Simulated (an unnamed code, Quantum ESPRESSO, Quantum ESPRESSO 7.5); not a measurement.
**Work-function anisotropy of Ag**

Wanted: work functions of Ag face by face, under two functionals.

Calculated with Quantum ESPRESSO 7.5; plane-wave DFT, PBE, GBRV ultrasoft pseudopotentials (geometry and cross-check by the unnamed code with PAW datasets; geometry under PBE).

**What experiment says.**

For Ag (clean single-crystal faces), “Anisotropic work function of elemental crystals” (2019, arxiv:1902.07811) quotes earlier work: work function of (111) (clean (111) face) 4.53 eV; work function of (100) (clean (100) face) 4.36 eV; work function of (110) (clean (110) face) 4.1 eV.

This is a report of a sequence of runs, with most program output left out.

## (1) The structure

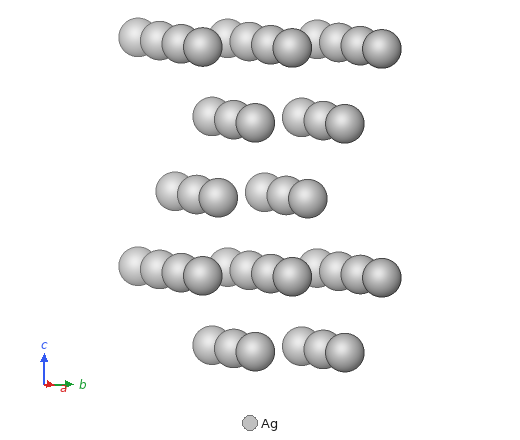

The cell as given, from the side, with the c axis up (silver light grey). 3×2×1 cells are drawn. Some periodic images of atoms are drawn too.

The cell holds 5 atoms: 5 Ag. Cell: a = 2.892 Å, b = 2.892 Å, c = 25.445 Å, α = 90.0°, β = 90.0°, γ = 60.0°. It derives from Ag. Vacuum lies along c.

## (2) Relaxation with the unnamed code of (111)

A relaxation in the unnamed code fixes the structure of this slab for the runs on it.

input.yaml

```yaml
crystal:
  lattice:
    - [2.8920667351, 0.0, 0.0]
    - [1.4460333675, 2.504603262, 0.0]
    - [0.0, 0.0, 25.4454504039]
  atoms:
    - { symbol: Ag, position: [0.6666666667, 0.6666666667, 0.3143980505] }
    - { symbol: Ag, position: [0.0, 0.0, 0.4071990252] }
    - { symbol: Ag, position: [0.3333333333, 0.3333333333, 0.5] }
    - { symbol: Ag, position: [0.6666666667, 0.6666666667, 0.5928009748] }
    - { symbol: Ag, position: [0.0, 0.0, 0.6856019495] }
kpoints:
  mp_grid: { grid: [12, 12, 1] }
hamiltonian:
  xc: pbe
scf:
  occupations: { method: fermi_dirac, width: 0.1 }
  convergence: { dr2_threshold: 1.0e-08 }
efield:
  axis: 3
  dipole_correction: true
  ramp_position: 0.97
  ramp_width: 0.04
relax:
  f_tol: 0.01
  constraints: [{ sites: [2] }]
output:
  write_potential: true
  write_density: true
  volumetric_format: npy
```

The run is started by

```console
$ dft run input.yaml --threads 4 --pin off --max-ram 8192MiB --backend cpu --events-out ev --progress --plain --runs-dir out
```

The job ended after 12 s (4 threads of Arm Neoverse V2, shared host; peak memory 0.57 GiB; 48 s of CPU time).

Step by step:

| step | energy less that of the first step (eV) | largest force component (eV/Å) |
| --- | --- | --- |
| 1 | 0.0000 | 0.1719 |
| 2 | -0.0127 | 0.0517 |
| 3 | -0.0159 | 0.0070 |

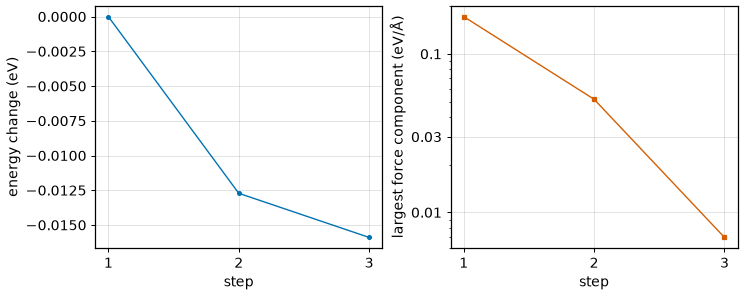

Energy and largest force along the relaxation.

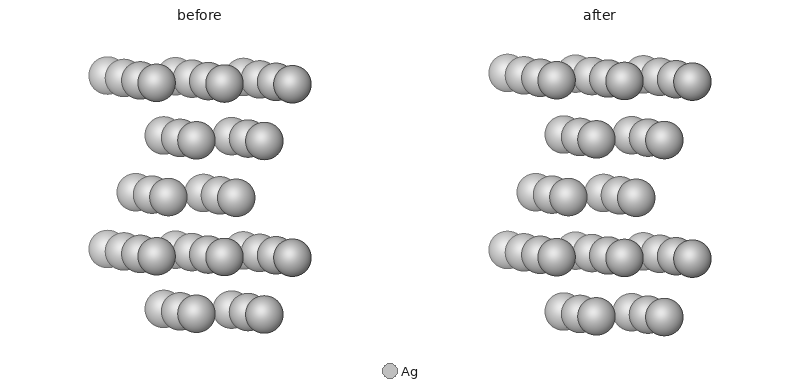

The structure before and after the relaxation, drawn at the same scale.

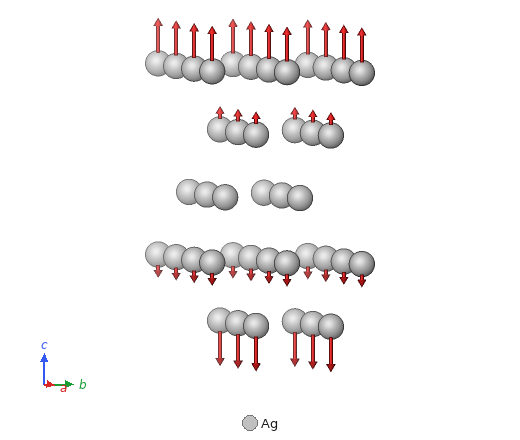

Displacements in the relaxation, exaggerated; the longest in the cell stands for 0.11 Å. 3×2×1 cells are drawn. Some periodic images of atoms are drawn too.

The atoms that moved most (Å):

| atom | dx | dy | dz | length |
| --- | --- | --- | --- | --- |
| Ag1 | 0.000 | 0.000 | -0.106 | 0.106 |
| Ag5 | 0.000 | 0.000 | 0.106 | 0.106 |
| Ag2 | 0.000 | 0.000 | -0.039 | 0.039 |
| Ag4 | 0.000 | 0.000 | 0.039 | 0.039 |

Final coordinates:

```cif
data_structure
_symmetry_space_group_name_H-M 'P 1'
_symmetry_Int_Tables_number 1
_cell_length_a 2.8921
_cell_length_b 2.8921
_cell_length_c 25.4455
_cell_angle_alpha 90.000
_cell_angle_beta 90.000
_cell_angle_gamma 60.000
_cell_volume 184.31
loop_
_atom_site_label
_atom_site_type_symbol
_atom_site_fract_x
_atom_site_fract_y
_atom_site_fract_z
_atom_site_occupancy
Ag1 Ag 0.66667 0.66667 0.31023 1
Ag2 Ag 0.00000 0.00000 0.40568 1
Ag3 Ag 0.33333 0.33333 0.50000 1
Ag4 Ag 0.66667 0.66667 0.59432 1
Ag5 Ag 0.00000 0.00000 0.68977 1
```

The relaxation lowers the energy by 3 meV an atom. Held were the atoms numbered 3; the forces quoted are those on the free ones.

Numbers from this step:

```
free energy                     : -37952.0770 eV
energy at zero smearing         : -37952.0473 eV
smearing term TS                : 0.05948 eV
Fermi energy                    : 5.614 eV
symmetry operations             : 6
work function of the upper face : 4.520 eV
work function of the lower face : 4.520 eV
dipole along the normal         : -2.29e-6 e·Å
```

## (3) Self-consistent run of (111), PBE

Both faces of the slab are alike, so a plain periodic cell serves and symmetry is kept.

Level of this step: plane-wave DFT, PBE, GBRV ultrasoft pseudopotentials (Quantum ESPRESSO 7.5).

111.pbe.in

```
&control
  prefix = '111.pbe'
  outdir = './out'
  pseudo_dir = './pseudo'
  calculation = 'scf'
  tprnfor = .true.
/
&system
  ibrav = 0
  nat = 5
  ntyp = 1
  ecutwfc = 40
  ecutrho = 200
  occupations = 'smearing'
  smearing = 'mv'
  degauss = 0.02
/
&electrons
  conv_thr = 1e-07
  mixing_beta = 0.4
  electron_maxstep = 120
  mixing_mode = 'local-TF'
/
ATOMIC_SPECIES
  Ag  107.8682  ag_pbe_v1.4.uspp.F.UPF
CELL_PARAMETERS angstrom
  2.89206673507891 0.00000000002887 0.00000000000000
  1.44603336751446 2.50460326203269 0.00000000000000
  0.00000000000000 0.00000000000000 25.44545040390000
ATOMIC_POSITIONS crystal
  Ag  0.666666666667 0.666666666667 0.310231324195
  Ag  -0.000000000000 0.000000000000 0.405682292935
  Ag  0.333333333333 0.333333333333 0.500000000000
  Ag  0.666666666667 0.666666666667 0.594317635494
  Ag  0.000000000000 -0.000000000000 0.689768532101
K_POINTS automatic
  12 12 1 0 0 0
```

The run is started by

```console
$ OMP_NUM_THREADS=1 mpirun -n 4 pw.x -nk 4 -in 111.pbe.in > 111.pbe.out
```

Read from the output:

- free energy: -20109.9417 eV
- Fermi energy: 5.613 eV

## (4) Electrostatic potential of (111)

plot_num = 11 writes the bare and Hartree potential. It leaves out exchange and correlation, which fade slowly, so it flattens close to the surface.

111.pbe.pot.in

```
&inputpp
  prefix = '111.pbe'
  outdir = './out'
  filplot = '111.pbe.pot.dat'
  plot_num = 11
/
```

The run is started by

```console
$ OMP_NUM_THREADS=1 mpirun -n 4 pp.x -in 111.pbe.pot.in > 111.pbe.pot.out
```

Read from the output:

- work function of the upper face: 4.530 eV
- slope of the potential above: 4.80e-4 eV/Å
- upper vacuum line continued to the top atoms, over the Fermi level: 4.527 eV
- work function of the lower face: 4.530 eV
- slope of the potential below: -2.41e-4 eV/Å
- lower vacuum line continued to the bottom atoms, over the Fermi level: 4.529 eV

The potential energy, planar mean oscillates, so the rows of the table below give means over windows of 2.49 Å about each position, cut where the curve ends. Its maxima inside the range that stand out by 2 % of the span (Å: eV): 9.0: 1.08, 11.5: 1.05, 13.9: 1.05, 16.4: 1.07. Its minima: 7.9: -22.5, 10.3: -22.7, 12.8: -22.3, 15.2: -22.7, 17.5: -22.5.

Electrostatic potential energy of an electron; zero at the Fermi level. The potential energy, planar mean by z; means over each step:

| z (Å) | potential energy, planar mean (eV) |
| --- | --- |
| 1.25 | 4.53 |
| 3.74 | 4.53 |
| 6.23 | 1.96 |
| 8.71 | -8.57 |
| 11.21 | -8.89 |
| 13.70 | -8.95 |
| 16.19 | -8.79 |
| 18.68 | -3.25 |
| 21.17 | 4.51 |
| 23.66 | 4.53 |

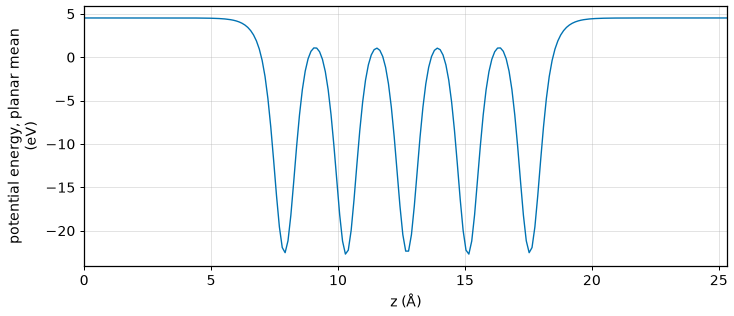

Potential energy, planar mean against z.

## (5) SCF with pw.x of (111), PBEsol

The same atoms under a second functional.

Level of this step: plane-wave DFT, PBEsol, GBRV ultrasoft pseudopotentials (Quantum ESPRESSO 7.5).

111.pbesol.in, as its differences from the input of step 3:

```diff
@@ -1,3 +1,3 @@
 &control
-  prefix = '111.pbe'
+  prefix = '111.pbesol'
   outdir = './out'
@@ -24,3 +24,3 @@
 ATOMIC_SPECIES
-  Ag  107.8682  ag_pbe_v1.4.uspp.F.UPF
+  Ag  107.8682  ag_pbesol_v1.4.uspp.F.UPF
 CELL_PARAMETERS angstrom
```

The run is started by

```console
$ OMP_NUM_THREADS=1 mpirun -n 4 pw.x -nk 4 -in 111.pbesol.in > 111.pbesol.out
```

Numbers from this step:

| Property | Result |
| --- | --- |
| free energy | -20104.7584 eV |
| Fermi energy | 5.439 eV |

## (6) Potential by pp.x of (111)

111.pbesol.pot.in

```
&inputpp
  prefix = '111.pbesol'
  outdir = './out'
  filplot = '111.pbesol.pot.dat'
  plot_num = 11
/
```

The run is started by

```console
$ OMP_NUM_THREADS=1 mpirun -n 4 pp.x -in 111.pbesol.pot.in > 111.pbesol.pot.out
```

Numbers from this step:

| Item | Value |
| --- | --- |
| work function of the upper face | 4.665 eV |
| slope of the potential above | 4.20e-4 eV/Å |
| upper vacuum line continued to the top atoms, over the Fermi level | 4.663 eV |
| work function of the lower face | 4.665 eV |
| slope of the potential below | -1.97e-4 eV/Å |
| lower vacuum line continued to the bottom atoms, over the Fermi level | 4.664 eV |

On (111) the work function under PBEsol lies +0.14 eV from PBE's.

## (7) Relaxation with the unnamed code of (100)

Level of this step: plane-wave DFT, PBE, unnamed-code PAW (unnamed code).

input.yaml, the sections that differ from step 2:

```yaml
crystal:
  lattice:
    - [2.8920667351, 0.0, 0.0]
    - [0.0, 2.8920667351, 0.0]
    - [0.0, 0.0, 24.18]
  atoms:
    - { symbol: Ag, position: [0.0, 0.0, 0.3308519438] }
    - { symbol: Ag, position: [0.5, 0.5, 0.4154259719] }
    - { symbol: Ag, position: [0.0, 0.0, 0.5] }
    - { symbol: Ag, position: [0.5, 0.5, 0.5845740281] }
    - { symbol: Ag, position: [0.0, 0.0, 0.6691480562] }
kpoints:
  mp_grid: { grid: [10, 10, 1] }
# hamiltonian, scf, efield, relax, output: as in step 2
```

The run is started by

```console
$ dft run input.yaml --threads 4 --pin off --max-ram 8192MiB --backend cpu --events-out ev --progress --plain --runs-dir out
```

Run time: 16 s. Hardware: 4 threads; peak memory 0.6 GiB; 62 s of CPU time.

Step by step:

| step | energy less that of the first step (eV) | largest force component (eV/Å) |
| --- | --- | --- |
| 1 | 0.0000 | 0.1294 |
| 2 | -0.0106 | 0.1036 |
| 3 | -0.0171 | 0.0049 |

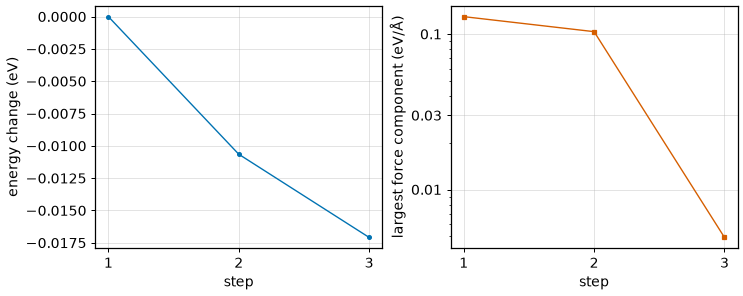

Energy and largest force along the relaxation.

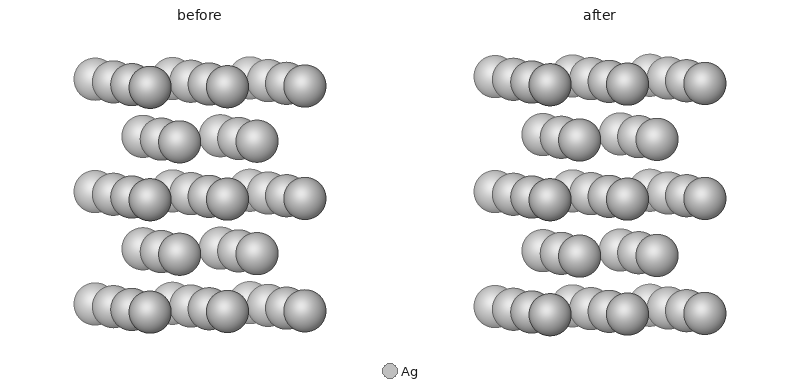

The structure before and after the relaxation, drawn at the same scale.

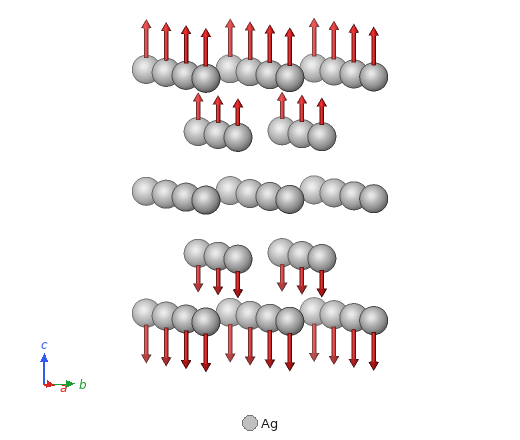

Displacements in the relaxation, exaggerated; the longest in the cell stands for 0.09 Å. 3×2×1 cells are drawn. Some periodic images of atoms are drawn too.

The atoms that moved most (Å):

| atom | dx | dy | dz | length |
| --- | --- | --- | --- | --- |
| Ag1 | 0.000 | 0.000 | -0.094 | 0.094 |
| Ag5 | 0.000 | 0.000 | 0.094 | 0.094 |
| Ag2 | 0.000 | 0.000 | -0.067 | 0.067 |
| Ag4 | 0.000 | 0.000 | 0.067 | 0.067 |

The relaxation lowers the energy by 3 meV an atom. Held were the atoms numbered 3; the forces quoted are those on the free ones.

Numbers from this step:

```
free energy                     : -37951.9030 eV
energy at zero smearing         : -37951.8748 eV
smearing term TS                : 0.05633 eV
Fermi energy                    : 4.961 eV
symmetry operations             : 8
work function of the upper face : 4.168 eV
work function of the lower face : 4.168 eV
dipole along the normal         : 4.01e-7 e·Å
```

## (8) Self-consistent run of (100), PBE

Level of this step: plane-wave DFT, PBE, GBRV ultrasoft pseudopotentials (Quantum ESPRESSO 7.5).

100.pbe.in

```
&control
  prefix = '100.pbe'
  outdir = './out'
  pseudo_dir = './pseudo'
  calculation = 'scf'
  tprnfor = .true.
/
&system
  ibrav = 0
  nat = 5
  ntyp = 1
  ecutwfc = 40
  ecutrho = 200
  occupations = 'smearing'
  smearing = 'mv'
  degauss = 0.02
/
&electrons
  conv_thr = 1e-07
  mixing_beta = 0.4
  electron_maxstep = 120
  mixing_mode = 'local-TF'
/
ATOMIC_SPECIES
  Ag  107.8682  ag_pbe_v1.4.uspp.F.UPF
CELL_PARAMETERS angstrom
  2.89206673510000 0.00000000000000 0.00000000000000
  0.00000000000000 2.89206673510000 0.00000000000000
  0.00000000000000 0.00000000000000 24.18000000000000
ATOMIC_POSITIONS crystal
  Ag  0.000000000000 0.000000000000 0.326952802829
  Ag  0.500000000000 0.500000000000 0.412649195970
  Ag  0.000000000000 0.000000000000 0.500000000000
  Ag  0.500000000000 0.500000000000 0.587350801485
  Ag  0.000000000000 0.000000000000 0.673047192128
K_POINTS automatic
  10 10 1 0 0 0
```

The run is started by

```console
$ OMP_NUM_THREADS=1 mpirun -n 4 pw.x -nk 4 -in 100.pbe.in > 100.pbe.out
```

Read from the output:

| Quantity | Value |
| --- | --- |
| free energy | -20109.7798 eV |
| Fermi energy | 4.987 eV |

## (9) Potential by pp.x of (100)

100.pbe.pot.in

```
&inputpp
  prefix = '100.pbe'
  outdir = './out'
  filplot = '100.pbe.pot.dat'
  plot_num = 11
/
```

The run is started by

```console
$ OMP_NUM_THREADS=1 mpirun -n 4 pp.x -in 100.pbe.pot.in > 100.pbe.pot.out
```

Numbers from this step:

```
work function of the upper face                                       : 4.145 eV
slope of the potential above                                          : 3.05e-4 eV/Å
upper vacuum line continued to the top atoms, over the Fermi level    : 4.144 eV
work function of the lower face                                       : 4.145 eV
slope of the potential below                                          : -2.45e-4 eV/Å
lower vacuum line continued to the bottom atoms, over the Fermi level : 4.144 eV
```

The potential energy, planar mean oscillates, so the rows of the table below give means over windows of 2.13 Å about each position, cut where the curve ends. Its maxima inside the range that stand out by 2 % of the span (Å: eV): 9.0: -0.651, 11.1: -0.389, 13.1: -0.389, 15.2: -0.651. Its minima: 7.9: -19.0, 10.0: -19.3, 12.1: -19.2, 14.2: -19.3, 16.2: -19.0.

Electrostatic potential energy of an electron; zero at the Fermi level. Potential energy, planar mean against z; means over each step:

| z (Å) | potential energy, planar mean (eV) |
| --- | --- |
| 1.06 | 4.15 |
| 3.19 | 4.14 |
| 5.32 | 4.00 |
| 7.46 | -7.22 |
| 9.58 | -8.66 |
| 11.71 | -8.44 |
| 13.84 | -8.51 |
| 15.97 | -8.47 |
| 18.11 | 3.12 |
| 20.23 | 4.14 |
| 22.36 | 4.15 |

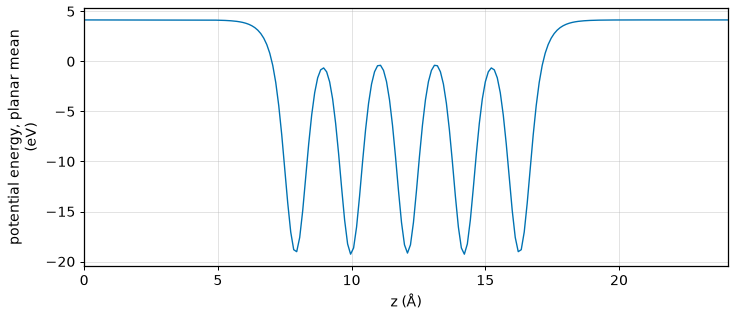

Potential energy, planar mean against z.

## (10) SCF with pw.x of (100), PBEsol

Level of this step: plane-wave DFT, PBEsol, GBRV ultrasoft pseudopotentials (Quantum ESPRESSO 7.5).

100.pbesol.in, as its differences from the input of step 8:

```diff
@@ -1,3 +1,3 @@
 &control
-  prefix = '100.pbe'
+  prefix = '100.pbesol'
   outdir = './out'
@@ -24,3 +24,3 @@
 ATOMIC_SPECIES
-  Ag  107.8682  ag_pbe_v1.4.uspp.F.UPF
+  Ag  107.8682  ag_pbesol_v1.4.uspp.F.UPF
 CELL_PARAMETERS angstrom
```

The run is started by

```console
$ OMP_NUM_THREADS=1 mpirun -n 4 pw.x -nk 4 -in 100.pbesol.in > 100.pbesol.out
```

This step gave:

* free energy: -20104.5200 eV
* Fermi energy: 4.821 eV

## (11) Potential by pp.x of (100)

100.pbesol.pot.in

```
&inputpp
  prefix = '100.pbesol'
  outdir = './out'
  filplot = '100.pbesol.pot.dat'
  plot_num = 11
/
```

The run is started by

```console
$ OMP_NUM_THREADS=1 mpirun -n 4 pp.x -in 100.pbesol.pot.in > 100.pbesol.pot.out
```

Numbers from this step:

```
work function of the upper face                                       : 4.271 eV
slope of the potential above                                          : 2.60e-4 eV/Å
upper vacuum line continued to the top atoms, over the Fermi level    : 4.270 eV
work function of the lower face                                       : 4.271 eV
slope of the potential below                                          : -2.09e-4 eV/Å
lower vacuum line continued to the bottom atoms, over the Fermi level : 4.270 eV
```

On (100) the work function under PBEsol lies +0.13 eV from PBE's.

(Part 1 of 2 ends here.)

[Logs are printed without paths, hosts, clocks, repeated set-up lines and the standing remarks that a program may print on its own settings, such as how far it seeks lower states.]

[Hosts, paths, dates, database ids (printed as entryN), source tags and the programs' standing remarks are cut or masked in the printed files.]

[Maps of the electrostatic potential energy from the unnamed code leave out the sawtooth potential of an applied field or a dipole correction, so their vacuum need not be flat; planar profiles and work functions include it.]
